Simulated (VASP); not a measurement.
# Lattice of NbSb2 across functionals and dispersion corrections, part 2 of 3

How close do the usual functionals, with and without dispersion, come to the cell of NbSb2? The start is a cell from a database of measured crystal structures.

VASP 6.6.1, plane waves and PAW; the level of theory is named at each step.

Still holding for the runs below: The k-mesh is coarse for a metal.

So far. Step 2 (Relaxation with LDA): It ends with a largest force of 0.006 eV/Å and a pressure of -0.01 GPa. The volume lies -2.2 % from that of the database's start, which holds the thermal and zero-point expansion of its experiment. The conventional cell has a = 10.184, b = 3.601 and c = 8.267 Å.

## (3) Relaxation with PBEsol

This step: PBEsol; plane waves and PAW (Nb_sv, Sb) (VASP 6.6.1).

PBEsol restores the gradient expansion of exchange and is tuned for the cells of solids.

INCAR reads:

```
SYSTEM = NbSb2
PREC = Accurate
ENCUT = 520
EDIFF = 1E-06
NELM = 100
ISMEAR = -1
SIGMA = 0.05
LREAL = .FALSE.
ALGO = Normal
GGA = PS
NBANDS = 29
LASPH = .TRUE.
LORBIT = 11
LWAVE = .FALSE.
LCHARG = .FALSE.
KPAR = 4
IBRION = 2
NSW = 60
ISIF = 3
EDIFFG = -0.01
```

POSCAR reads:

```
NbSb2
1.0
    5.1195000000     -1.8159500000      0.0000000000
    5.1195000000      1.8159500000      0.0000000000
   -4.1753136159      0.0000000000      7.2114939651
Nb Sb
2 4
Direct
    0.8430000000      0.8430000000      0.3040000000
    0.1570000000      0.1570000000      0.6960000000
    0.1420000000      0.1420000000      0.0270000000
    0.8580000000      0.8580000000      0.9730000000
    0.5960000000      0.5960000000      0.3930000000
    0.4040000000      0.4040000000      0.6070000000
```

KPOINTS reads:

```
Automatic mesh
0
Gamma
6 6 3
0 0 0
```

The projector-augmented-wave data sets are Nb_sv and Sb (PBE family, release 64).

The run is started by

```console
$ mpirun -np 4 vasp_std
```

What it wrote:

```text
[banner, memory and clock lines left out]
running    4 mpi-ranks, on    1 nodes
 distrk:  each k-point on    1 cores,    4 groups
 distr:  one band on    1 cores,    1 groups

 POSCAR found type information on POSCAR NbSb
 POSCAR found :  2 types and       6 ions
 [... a notice as in an earlier step ...]

 LDA part: xc-table for (Slater+PW92), standard interpolation
 POSCAR, INCAR and KPOINTS ok, starting setup
 FFT: planning ... GRIDC
 FFT: planning ... GRID_SOFT
 FFT: planning ... GRID
 WAVECAR not read
 entering main loop
       N       E                     dE             d eps       ncg     rms          rms(c)
DAV:   1     0.431576014224E+03    0.43158E+03   -0.20681E+04  1988   0.143E+03
DAV:   2    -0.308184390181E+01   -0.43466E+03   -0.42224E+03  2564   0.455E+02
DAV:   3    -0.395090340169E+02   -0.36427E+02   -0.35530E+02  3072   0.113E+02
DAV:   4    -0.432937175939E+02   -0.37847E+01   -0.37586E+01  3318   0.342E+01
DAV:   5    -0.434359849903E+02   -0.14227E+00   -0.14210E+00  3134   0.510E+00    0.108E+01
DAV:   6    -0.423255788926E+02    0.11104E+01   -0.80907E+00  3168   0.159E+01    0.430E+00
DAV:   7    -0.420907550400E+02    0.23482E+00   -0.15289E+00  3422   0.628E+00    0.319E+00
DAV:   8    -0.420302205228E+02    0.60535E-01   -0.22292E-01  2704   0.330E+00    0.622E-01
DAV:   9    -0.420307876124E+02   -0.56709E-03   -0.38645E-02  3758   0.929E-01    0.410E-01
DAV:  10    -0.420300929510E+02    0.69466E-03   -0.58129E-03  3064   0.498E-01    0.608E-02
DAV:  11    -0.420301110195E+02   -0.18069E-04   -0.30771E-04  3070   0.122E-01    0.194E-02
DAV:  12    -0.420301101047E+02    0.91483E-06   -0.40406E-05  3000   0.442E-02    0.107E-02
DAV:  13    -0.420301107160E+02   -0.61134E-06   -0.92458E-06  2412   0.172E-02
   1 F= -.42030111E+02 E0= -.42026802E+02  d E =-.420301E+02
 curvature:   0.00 expect dE= 0.000E+00 dE for cont linesearch  0.000E+00
 trial: gam= 0.00000 g(F)=  0.869E-01 g(S)=  0.326E-01 ort = 0.000E+00 (trialstep = 0.100E+01)
 search vector abs. value=  0.120E+00
 bond charge predicted
       N       E                     dE             d eps       ncg     rms          rms(c)
DAV:   1    -0.421236185784E+02   -0.93508E-01   -0.98801E+00  2113   0.262E+01    0.185E+00
DAV:   2    -0.421111861672E+02    0.12432E-01   -0.92543E-01  2411   0.722E+00    0.897E-01
DAV:   3    -0.420888199329E+02    0.22366E-01   -0.63617E-02  3195   0.203E+00    0.305E-01
DAV:   4    -0.420873481940E+02    0.14717E-02   -0.14857E-02  3632   0.788E-01    0.167E-01
DAV:   5    -0.420875036346E+02   -0.15544E-03   -0.13275E-03  2793   0.208E-01    0.100E-01
DAV:   6    -0.420876374099E+02   -0.13378E-03   -0.42913E-04  3912   0.115E-01    0.478E-02
DAV:   7    -0.420876714966E+02   -0.34087E-04   -0.64089E-05  2732   0.591E-02    0.692E-03
DAV:   8    -0.420876723465E+02   -0.84991E-06   -0.19092E-05  3672   0.218E-02    0.702E-03
DAV:   9    -0.420876725544E+02   -0.20797E-06   -0.85629E-07  1504   0.862E-03
   2 F= -.42087673E+02 E0= -.42084445E+02  d E =-.575618E-01
[... from here on, the cycles between the ionic steps are left out ...]
   3 F= -.42087713E+02 E0= -.42084482E+02  d E =-.576024E-01
   4 F= -.42106929E+02 E0= -.42103471E+02  d E =-.192163E-01
   5 F= -.42107193E+02 E0= -.42103704E+02  d E =-.194796E-01
   6 F= -.42116668E+02 E0= -.42113020E+02  d E =-.947566E-02
   7 F= -.42116733E+02 E0= -.42113095E+02  d E =-.953999E-02
   8 F= -.42119533E+02 E0= -.42115932E+02  d E =-.280073E-02
   9 F= -.42119574E+02 E0= -.42115968E+02  d E =-.284166E-02
 curvature:  -0.72 expect dE=-0.300E-03 dE for cont linesearch -0.313E-12
 trial: gam= 0.05604 g(F)=  0.155E-03 g(S)=  0.259E-03 ort = 0.666E-07 (trialstep = 0.985E+00)
 search vector abs. value=  0.446E-03
 bond charge predicted
       N       E                     dE             d eps       ncg     rms          rms(c)
DAV:   1    -0.421203503570E+02   -0.77626E-03   -0.36171E-02  2459   0.164E+00    0.172E-01
DAV:   2    -0.421198826365E+02    0.46772E-03   -0.35484E-03  2888   0.506E-01    0.705E-02
DAV:   3    -0.421197458609E+02    0.13678E-03   -0.29640E-04  2745   0.108E-01    0.340E-02
DAV:   4    -0.421197234613E+02    0.22400E-04   -0.15834E-04  3936   0.824E-02    0.197E-02
DAV:   5    -0.421197269588E+02   -0.34975E-05   -0.97365E-06  2516   0.198E-02    0.120E-02
DAV:   6    -0.421197313521E+02   -0.43934E-05   -0.69113E-06  3027   0.132E-02    0.251E-03
DAV:   7    -0.421197317390E+02   -0.38684E-06   -0.58831E-07  1401   0.649E-03
  10 F= -.42119732E+02 E0= -.42116159E+02  d E =-.157394E-03
 trial-energy change:   -0.000157  1 .order   -0.000161   -0.000408    0.000086
 step:   0.8140(harm=  0.8140)  dis= 0.00129  next Energy=   -42.119743 (dE=-0.168E-03)
 reached required accuracy - stopping structural energy minimisation
```

Run time: 3 min. Hardware: 4 MPI ranks of AMD EPYC 9R45, shared host; peak memory 1.5 GiB.

Parts of OUTCAR (step 3):

```text
The static configuration has the point symmetry C_2h.

 Found     34 irreducible k-points:

   NELECT =      46.0000    total number of electrons

 E-fermi :   9.9210

 k-point     1 :       0.0000    0.0000    0.0000
  band No.  band energies     occupation
    ...
     19       8.4252      2.00000
     20       8.4504      2.00000
     21       9.0327      2.00000
     22       9.1880      2.00000
     23       9.6144      1.99567
     24      10.4933      0.00002
     25      11.3378      0.00000
     26      12.1976      0.00000
     27      12.4251      0.00000
     28      12.7959      0.00000
    ...

 k-point     2 :       0.1667    0.0000   -0.0000
  band No.  band energies     occupation
    ...
     19       8.1568      2.00000
     20       8.3206      2.00000
     21       8.5531      2.00000
     22       8.8700      2.00000
     23       9.4971      1.99958
     24      10.8533      0.00000
     25      11.2666      0.00000
     26      11.7648      0.00000
     27      11.8972      0.00000
     28      12.2800      0.00000
    ...

  Total        0.0480545      0.0198095      0.0580149      0.0000000      0.0000000      0.0430336
  in kB        0.5791702      0.2387507      0.6992160      0.0000000      0.0000000      0.5186567
  external PRESSURE =       0.5057123 kB  Pullay stress =       0.0000000 kB

  energy-cutoff  :      520.00
  volume of cell :      132.93
      direct lattice vectors                 reciprocal lattice vectors
     5.117051686 -1.807621168  0.001327689     0.097697800 -0.276606630  0.056719183
     5.117051686  1.807621168  0.001327689     0.097697800  0.276606630  0.056719183
    -4.171200939  0.000000000  7.184820688    -0.000036107  0.000000000  0.139161356

 POSITION                                       TOTAL-FORCE (eV/Angst)
 -----------------------------------------------------------------------------------
      7.39018      0.00000      2.23208         0.001096      0.000000      0.000055
     -1.32728      0.00000      4.95540        -0.001096      0.000000     -0.000055
      1.37318      0.00000      0.25727        -0.005036      0.000000     -0.003278
      4.68972      0.00000      6.93020         0.005036      0.000000      0.003278
      4.47623      0.00000      2.78008        -0.002069      0.000000      0.001087
      1.58667      0.00000      4.40740         0.002069      0.000000     -0.001087
 -----------------------------------------------------------------------------------
    total drift:                                0.000000      0.000000      0.000000

  FREE ENERGIE OF THE ION-ELECTRON SYSTEM (eV)
  ---------------------------------------------------
  free  energy   TOTEN  =       -42.1197317390 eV

  energy  without entropy=      -42.1125865774  energy(sigma->0) =      -42.11615916

 total charge
# of ion       s       p       d       tot
------------------------------------------
    1        2.148   5.994   2.511  10.653
    2        2.148   5.994   2.511  10.653
    3        1.147   1.288   0.060   2.495
    4        1.147   1.288   0.060   2.495
    5        1.134   1.289   0.052   2.475
    6        1.134   1.289   0.052   2.475
--------------------------------------------------
tot          8.857  17.140   5.248  31.245

[... 8 parts as in an earlier step ...]

[... 5 further parts left out ...]
```

The PAW data sets were made with PBE, which is usual practice but a small mismatch for other functionals.

Step by step:

| step | energy less that of the first step (eV) | largest force (eV/Å) | pressure (GPa) | volume (Å³) |
| --- | --- | --- | --- | --- |
| 1 | 0.0000 | 0.7824 | -0.57 | 134.09 |
| 2 | -0.0576 | 0.2809 | 0.69 | 132.54 |
| 3 | -0.0576 | 0.2869 | 0.66 | 132.58 |
| 4 | -0.0768 | 0.1313 | -0.61 | 133.88 |
| 5 | -0.0771 | 0.1267 | -0.76 | 134.06 |
| 6 | -0.0866 | 0.1070 | 0.36 | 132.71 |
| 7 | -0.0866 | 0.1051 | 0.28 | 132.81 |
| 8 | -0.0894 | 0.0318 | -0.11 | 133.13 |
| 9 | -0.0895 | 0.0374 | -0.07 | 133.10 |
| 10 | -0.0896 | 0.0060 | 0.05 | 132.93 |

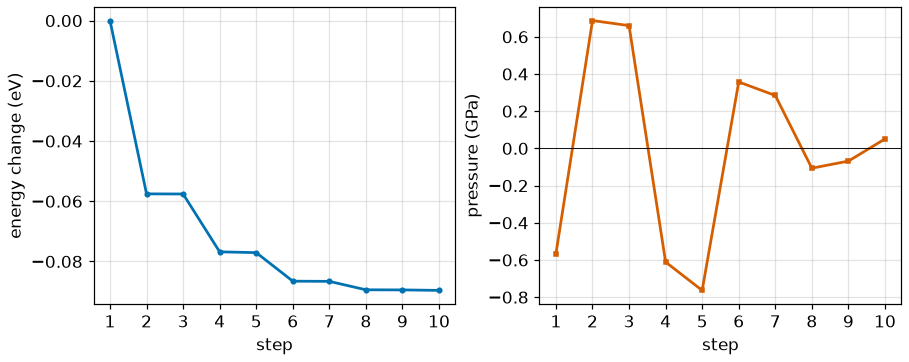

Energy and pressure along the relaxation.

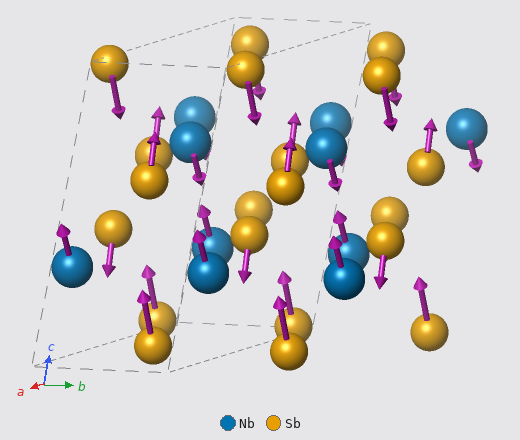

Displacements in the relaxation, exaggerated, measured against the changing cell; the longest in the cell stands for 0.07 Å. 1×2×1 conventional cells are drawn. Some periodic images of atoms are drawn too.

| cell as run | before | after | change |
| --- | --- | --- | --- |
| a (Å) | 5.432 | 5.427 | -0.1 % |
| b (Å) | 5.432 | 5.427 | -0.1 % |
| c (Å) | 8.333 | 8.308 | -0.3 % |
| α (°) | 118.18 | 118.24 | +0.1 % |
| β (°) | 118.18 | 118.24 | +0.1 % |
| γ (°) | 39.06 | 38.91 | -0.4 % |
| volume (Å³/atom) | 22.35 | 22.16 | -0.9 % |

The atoms that moved most (Å, as changes of fractional coordinates times the final cell):

| atom | dx | dy | dz | length |
| --- | --- | --- | --- | --- |
| Sb3 | 0.033 | 0.000 | 0.063 | 0.071 |
| Sb4 | -0.033 | 0.000 | -0.063 | 0.071 |
| Nb1 | 0.031 | 0.000 | 0.046 | 0.055 |
| Nb2 | -0.031 | 0.000 | -0.046 | 0.055 |
| Sb5 | 0.016 | 0.000 | -0.045 | 0.048 |
| Sb6 | -0.016 | 0.000 | 0.045 | 0.048 |

The relaxed structure:

```
Nb Sb
1.0
     5.11705   -1.80762    0.00133
     5.11705    1.80762    0.00133
    -4.17120    0.00000    7.18482
Nb Sb
2 4
Direct
  0.84861 0.84861 0.31035
  0.15139 0.15139 0.68965
  0.14875 0.14875 0.03575
  0.85125 0.85125 0.96425
  0.59500 0.59500 0.38672
  0.40500 0.40500 0.61328
```

Numbers from this step:

```
free energy (TOTEN)             : -42.12 eV
energy at zero smearing         : -42.12 eV
Fermi energy                    : 9.921 eV
pressure                        : 0.05057 GPa
SCF cycles over all ionic steps : 75
```

It ends at 22.16 Å³/atom, -0.9 % from the start, with 0.05 GPa left. The conventional cell has a = 10.234, b = 3.615 and c = 8.308 Å.

## (4) Relaxation with r2SCAN

This step: r2SCAN; plane waves and PAW (Nb_sv, Sb) (VASP 6.6.1).

r2SCAN adds the kinetic-energy density, costs more than a GGA and is run with LASPH.

INCAR, as its differences from that of step 3:

```diff
@@ -9,5 +9,5 @@
 ALGO = Normal
-GGA = PS
+METAGGA = R2SCAN
+LASPH = .TRUE.
 NBANDS = 29
-LASPH = .TRUE.
 LORBIT = 11
```

POSCAR is that of step 3.

KPOINTS is that of step 3.

The run is started by

```console
$ mpirun -np 4 vasp_std
```

What it wrote:

```text
[banner, memory and clock lines left out]
running    4 mpi-ranks, on    1 nodes
[...]
[... a notice as in an earlier step ...]

 LDA part: xc-table for (None), standard interpolation
 POSCAR, INCAR and KPOINTS ok, starting setup
[...]
entering main loop
       N       E                     dE             d eps       ncg     rms          rms(c)
DAV:   1     0.329552902624E+03    0.32955E+03   -0.21471E+04  1980   0.149E+03
DAV:   2    -0.124531022069E+03   -0.45408E+03   -0.44119E+03  2569   0.473E+02
DAV:   3    -0.163849806968E+03   -0.39319E+02   -0.38272E+02  3096   0.119E+02
DAV:   4    -0.168777779954E+03   -0.49280E+01   -0.48871E+01  3339   0.372E+01
[...]
DAV:   9    -0.154299433162E+03    0.24191E-02   -0.56278E-02  2912   0.173E+00    0.284E-01
DAV:  10    -0.154299562685E+03   -0.12952E-03   -0.11090E-02  3625   0.489E-01    0.217E-01
DAV:  11    -0.154299986338E+03   -0.42365E-03   -0.96374E-04  2547   0.231E-01    0.649E-02
   1 F= -.15430001E+03 E0= -.15429704E+03  d E =-.154300E+03
[... from here on, the cycles between the ionic steps are left out ...]
   2 F= -.15432848E+03 E0= -.15432509E+03  d E =-.284684E-01
   3 F= -.15436133E+03 E0= -.15435810E+03  d E =-.613205E-01
   4 F= -.15438783E+03 E0= -.15438445E+03  d E =-.265042E-01
   5 F= -.15438965E+03 E0= -.15438623E+03  d E =-.283241E-01
   6 F= -.15439698E+03 E0= -.15439360E+03  d E =-.732878E-02
   7 F= -.15439729E+03 E0= -.15439395E+03  d E =-.764210E-02
   8 F= -.15439934E+03 E0= -.15439604E+03  d E =-.204657E-02
   9 F= -.15439934E+03 E0= -.15439604E+03  d E =-.204694E-02
  10 F= -.15439973E+03 E0= -.15439639E+03  d E =-.385667E-03
  11 F= -.15439979E+03 E0= -.15439646E+03  d E =-.446995E-03
  12 F= -.15439990E+03 E0= -.15439654E+03  d E =-.107570E-03
 trial-energy change:   -0.000108  1 .order   -0.000107   -0.000200   -0.000013
 step:   1.0408(harm=  1.0408)  dis= 0.00101  next Energy=  -154.399895 (dE=-0.107E-03)
 reached required accuracy - stopping structural energy minimisation
```

It took 16 min on 4 MPI ranks; peak memory 1.6 GiB.

From OUTCAR (step 4):

```text
  Total        0.0194551     -0.0003578      0.0316499      0.0000000      0.0000000      0.0278792
  in kB        0.2269708     -0.0041744      0.3692389      0.0000000      0.0000000      0.3252491
  external PRESSURE =       0.1973451 kB  Pullay stress =       0.0000000 kB

 POSITION                                       TOTAL-FORCE (eV/Angst)
 -----------------------------------------------------------------------------------
      7.42613      0.00000      2.23373         0.002464      0.000000     -0.000329
     -1.34468      0.00000      5.01703        -0.002464      0.000000      0.000329
      1.38335      0.00000      0.25746         0.001300      0.000000     -0.006382
      4.69811      0.00000      6.99331        -0.001300      0.000000      0.006382
      4.48298      0.00000      2.82745         0.002212      0.000000      0.001918
      1.59848      0.00000      4.42331        -0.002212      0.000000     -0.001918
 -----------------------------------------------------------------------------------
    total drift:                               -0.000000      0.000000      0.000000

  FREE ENERGIE OF THE ION-ELECTRON SYSTEM (eV)
  ---------------------------------------------------
  free  energy   TOTEN  =      -154.3998957616 eV

  energy  without entropy=     -154.3931930887  energy(sigma->0) =     -154.39654443

[... 2 parts as in an earlier step ...]

[... 2 further parts left out ...]
[key lines of the parts left out:]
E-fermi :   9.5800
```

Step by step:

| step | energy less that of the first step (eV) | largest force (eV/Å) | pressure (GPa) | volume (Å³) |
| --- | --- | --- | --- | --- |
| 1 | 0.0000 | 0.7732 | 2.72 | 134.09 |
| 2 | -0.0285 | 0.2552 | -3.31 | 141.59 |
| 3 | -0.0613 | 0.4353 | -0.93 | 138.31 |
| 4 | -0.0878 | 0.1590 | 0.02 | 137.37 |
| 5 | -0.0896 | 0.1708 | 0.34 | 137.07 |
| 6 | -0.0970 | 0.1018 | -0.15 | 137.71 |
| 7 | -0.0973 | 0.0856 | -0.28 | 137.88 |
| 8 | -0.0993 | 0.0548 | 0.14 | 137.28 |
| 9 | -0.0993 | 0.0545 | 0.15 | 137.28 |
| 10 | -0.0997 | 0.0153 | -0.14 | 137.54 |
| 11 | -0.0998 | 0.0097 | -0.06 | 137.47 |
| 12 | -0.0999 | 0.0065 | 0.02 | 137.33 |

| cell as run | before | after | change |
| --- | --- | --- | --- |
| a (Å) | 5.432 | 5.463 | +0.6 % |
| b (Å) | 5.432 | 5.463 | +0.6 % |
| c (Å) | 8.333 | 8.398 | +0.8 % |
| α (°) | 118.18 | 118.24 | +0.1 % |
| β (°) | 118.18 | 118.24 | +0.1 % |
| γ (°) | 39.06 | 39.33 | +0.7 % |
| volume (Å³/atom) | 22.35 | 22.89 | +2.4 % |

The atoms that moved most (Å, as changes of fractional coordinates times the final cell):

| atom | dx | dy | dz | length |
| --- | --- | --- | --- | --- |
| Sb3 | 0.036 | 0.000 | 0.064 | 0.073 |
| Sb4 | -0.036 | 0.000 | -0.064 | 0.073 |
| Nb2 | -0.032 | 0.000 | -0.039 | 0.050 |
| Nb1 | 0.032 | 0.000 | 0.039 | 0.050 |
| Sb5 | 0.004 | 0.000 | -0.019 | 0.019 |
| Sb6 | -0.004 | 0.000 | 0.019 | 0.019 |

The relaxed structure:

```
Nb Sb
1.0
     5.14451   -1.83827   -0.00860
     5.14451    1.83827   -0.00860
    -4.20757    0.00000    7.26796
Nb Sb
2 4
Direct
  0.84826 0.84826 0.30935
  0.15174 0.15174 0.69065
  0.14908 0.14908 0.03578
  0.85092 0.85092 0.96422
  0.59537 0.59537 0.39044
  0.40463 0.40463 0.60956
```

It ends at 22.89 Å³/atom, +2.4 % from the start, with 0.02 GPa left. The conventional cell has a = 10.289, b = 3.677 and c = 8.398 Å.

(Continued in part 3 of 3.)

[Lines on the potential files, build, host, timing and source positions are cut from VASP's logs without a mark.]

[Logs are printed without paths, hosts, clocks, repeated set-up lines and the standing remarks that a program may print on its own settings, such as how far it seeks lower states.]

[Hosts, paths, dates, database ids (printed as entryN), source tags and the programs' standing remarks are cut or masked in the printed files.]

[A measured line is paired with the nearest computed mode of its activity, which favours agreement.]

[In band tables of VASP the shares of atoms and orbitals are scaled to a sum of 1 inside the atoms' spheres.]
